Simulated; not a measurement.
## A series of single points on WS2

System: WS2 (3 atoms in the cell).
Method: DFT LDA, scalar-relativistic, plane waves, PAW, no spin polarisation.

The 5 runs differ only in the geometry, by a shift of atoms along one path in a fixed cell. The shift s is measured from run 3: S2 moves along the Cartesian direction (0.71, 0.71, 0.00). The structure derives from a Materials Project entry.

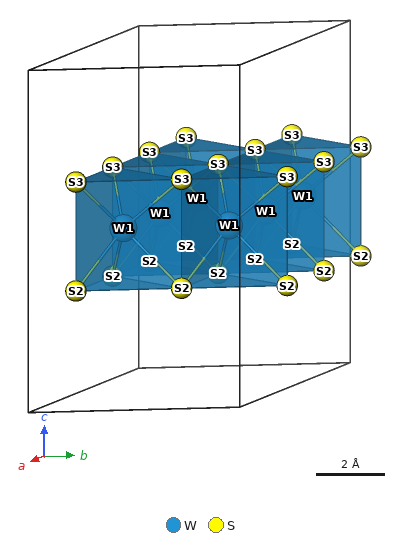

Figure 1. The structure of run 3 (polyhedral view of the 3 × 2 repeat of the cell, with the vacuum cut short, seen slightly off an axis; polyhedra are completed across the faces of the cell; atoms are numbered from 1 in the order of the input).

**Input of run 3**
```yaml
crystal:
  lattice:
    - [3.1835163552, 0.0, 0.0]
    - [-1.5917581776, 2.7570060369, 0.0]
    - [0.0, 0.0, 16.95057789]
  atoms:
    - { symbol: W, position: [0.3333333333, 0.6666666667, 0.0] }
    - { symbol: S, position: [0.6666666667, 0.3333333333, 0.8991502342] }
    - { symbol: S, position: [0.6666666667, 0.3333333333, 0.09200051] }
basis:
  ecutwfc: 420
kpoints:
  mp_grid: { grid: [12, 12, 2] }
hamiltonian:
  xc: lda
scf:
  occupations: { method: gaussian, width: 0.05 }
output:
  forces: true
  stress: true
  eigenvalues: true
```

Command:
```bash
dft run input.yaml --threads 1 --pin off --max-ram 2560MiB --backend cpu --events-out ev --progress --plain --runs-dir out
```

Run 2 differs from it as follows:
```diff
-    - { symbol: S, position: [0.6666666667, 0.3333333333, 0.8991502342] }
+    - { symbol: S, position: [0.61411369, 0.2948618843, 0.8991502342] }
```

**Results, with one run withheld**

```tsv
run	shift s of S2 (Å)	free energy per atom, from the lowest run given (meV)	pressure (GPa)	gap on the mesh (eV)	force along the path (eV/Å)
1	−0.3000	95.91	−3.80	1.50	1.814
2	−0.1500	?	?	?	?
3	0.0000	0.00	−4.51	1.72	0.000
4	0.1500	27.02	−4.29	1.63	−1.096
5	0.3000	110.52	−3.62	1.52	−2.247
```

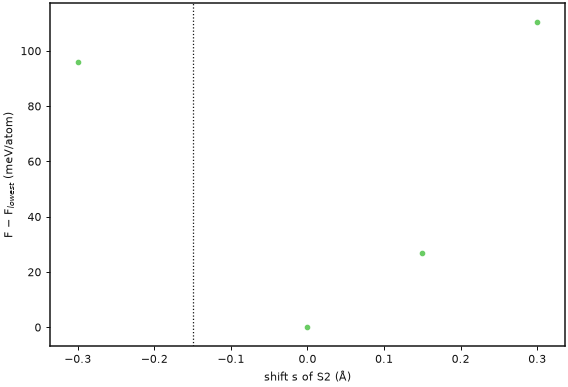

Figure 2. Free energy per atom of the runs given; the dotted line marks run 2.

What should run 2 give?

A quadratic polynomial in the coordinate, fitted to the 4 runs given, misses them by at most 1.42 meV per atom. With x = s − 0.0375, it reads F = 1.4323 + 109.92 x + 1156.7 x² (meV per atom). At run 2 it gives 21.49 meV per atom, and the run itself gives 25.17. The slope of the fit gives a force −dF/ds of 0.972 eV/Å along the path (summed over the atoms that move), and the printed forces give 0.985 eV/Å. The fit has its minimum at s = −0.0100 Å. So low a polynomial doesn't follow these energies more closely. The gap on the mesh lies between 1.50 eV (run 1) and 1.72 eV (run 3); run 2 has 1.63 eV. These are gaps of this functional on this mesh, which can miss the band edges; they aren't the measured gap.

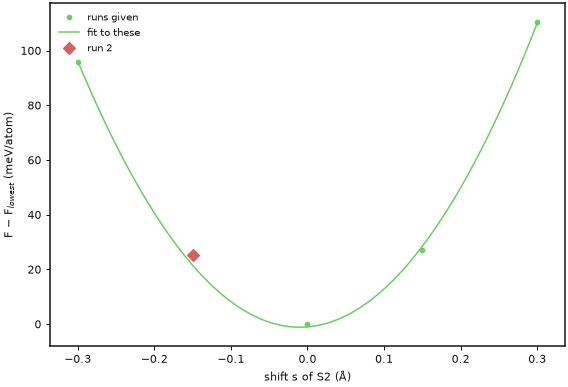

Figure 3. The fit and the withheld run.

**Output, shortened to warnings, some set-up lines, iterations and results (run 2)**
```
Basis set: ecut = 420 eV, 2937 PW (Γ)
Symmetry: 1 space group operations
k-points: 148 of 288 (time reversal used)
Initial density: superposition of atomic densities (neutral atoms: chi_scale 0, normalization atom), corrected by the library's trained network
[...]
SCF iter   1: F=—  HF=-11871.242748 eV  |F-HF|=—  |Δ(HF+E_count)|=         —  Δρ=6.33e-3  dr2=1.31e-1  ethr=1.77e-3  ⟨swp⟩=9.0  Hψ=17528  notcnv=0
SCF iter   2: F=—  HF=-11871.321147 eV  |F-HF|=—  |Δ(HF+E_count)|=   7.84e-2  Δρ=1.04e-2  dr2=6.80e-1  ethr=5.03e-4  ⟨swp⟩=3.4  Hψ=6248  notcnv=0  recentre
SCF iter   3: F=—  HF=-11871.228219 eV  |F-HF|=—  |Δ(HF+E_count)|=   9.29e-2  Δρ=2.80e-3  dr2=1.48e-2  ethr=5.03e-4  ⟨swp⟩=3.0  Hψ=4721  notcnv=0
SCF iter   4: F=—  HF=-11871.228780 eV  |F-HF|=—  |Δ(HF+E_count)|=   5.61e-4  Δρ=1.82e-3  dr2=1.11e-2  ethr=5.70e-5  ⟨swp⟩=1.4  Hψ=3791  notcnv=0
SCF iter   5: F=—  HF=-11871.228304 eV  |F-HF|=—  |Δ(HF+E_count)|=   4.76e-4  Δρ=4.28e-4  dr2=9.06e-5  ethr=4.27e-5  ⟨swp⟩=2.0  Hψ=2824  notcnv=0
SCF iter   6: F=—  HF=-11871.228335 eV  |F-HF|=—  |Δ(HF+E_count)|=   3.12e-5  Δρ=1.33e-4  dr2=1.33e-5  ethr=3.49e-7  ⟨swp⟩=2.7  Hψ=4337  notcnv=0
SCF iter   7: F=—  HF=-11871.228343 eV  |F-HF|=—  |Δ(HF+E_count)|=   7.95e-6  Δρ=2.28e-5  dr2=5.18e-7  ethr=5.12e-8  ⟨swp⟩=2.6  Hψ=4512  notcnv=0
SCF iter   8: F=-11871.228343 eV  HF=-11871.228343 eV  |F-HF|=2.49e-9  |Δ(HF+E_count)|=   3.72e-7  Δρ=8.28e-6  dr2=5.20e-8  ethr=3.85e-10  ⟨swp⟩=8.8  Hψ=14709  notcnv=0
SCF 1 converged in 8 iterations: F = -11871.228343 eV  dr2 = 5.20e-8
SCF converged after 8 iterations
Free energy (F): -11871.228343 eV
Harris-Foulkes:  -11871.228343 eV  (|F-HF|=2.49e-9)
Internal energy: -11871.228343 eV  (E = F + TS)
E sigma→0 (E₀):  -11871.228343 eV
Fermi energy:    0.924263 eV
--- Per-component energies (eV) ---
  E_band       = -468.610081
  E_kinetic    = 662.628180
  E_local      = -12153.964878  (includes V_loc(G=0)·N_el)
  E_nonlocal   = 64.966939
  E_hartree    = 5756.035645
  E_xc         = -456.591045
  E_vxc        = -413.180032  (∫ρ·V_xc dr)
  E_paw        = -9446.990849  (= ΣΔE_a)
  E_vpaw       = -141.133298  (= ΣTr[D̂ρ^β])
  E_aug_tail   = -0.000062  (compensation charges beyond the density's cutoff)
  E_ewald      = 3702.098179
  E_core_change = 0.589548  (= ΣΔE_core)
  E_smearing   = -0.000000  (= −TS)
  E_closure    = -0.000000  (closes the sum)
  Σ components = -11871.228343   (vs F -11871.228343, Δ=0.00e0)
--- Forces (eV/Å), atoms counted from 1 ---
  atom   1  W     -0.71757146    -0.76980531    -1.79563463
  atom   2  S      0.65724613     0.73564392     2.44034912
  atom   3  S      0.06032570     0.03415407    -0.64485927
  max |Σ_I F_I| component: 1.45e-4 eV/Å
--- Stress (GPa, compression-positive) ---
       -3.733154      -0.047014      -1.108700
       -0.047014      -3.641543      -1.296971
       -1.108700      -1.296971      -5.576326
  P = ⅓ Tr σ = -4.3170 GPa (-43.170 kbar)
```

Notes: Spin–orbit coupling is left out, which matters for W.

Time and hardware: 5 timed runs behind this (LDA single point; inputs of 3 atoms) took 7.8 to 36 s of wall time each (median 30 s), on one thread of Intel Xeon at 2.7 GHz. The hosts were shared, so the times are rough. The program was a development build.
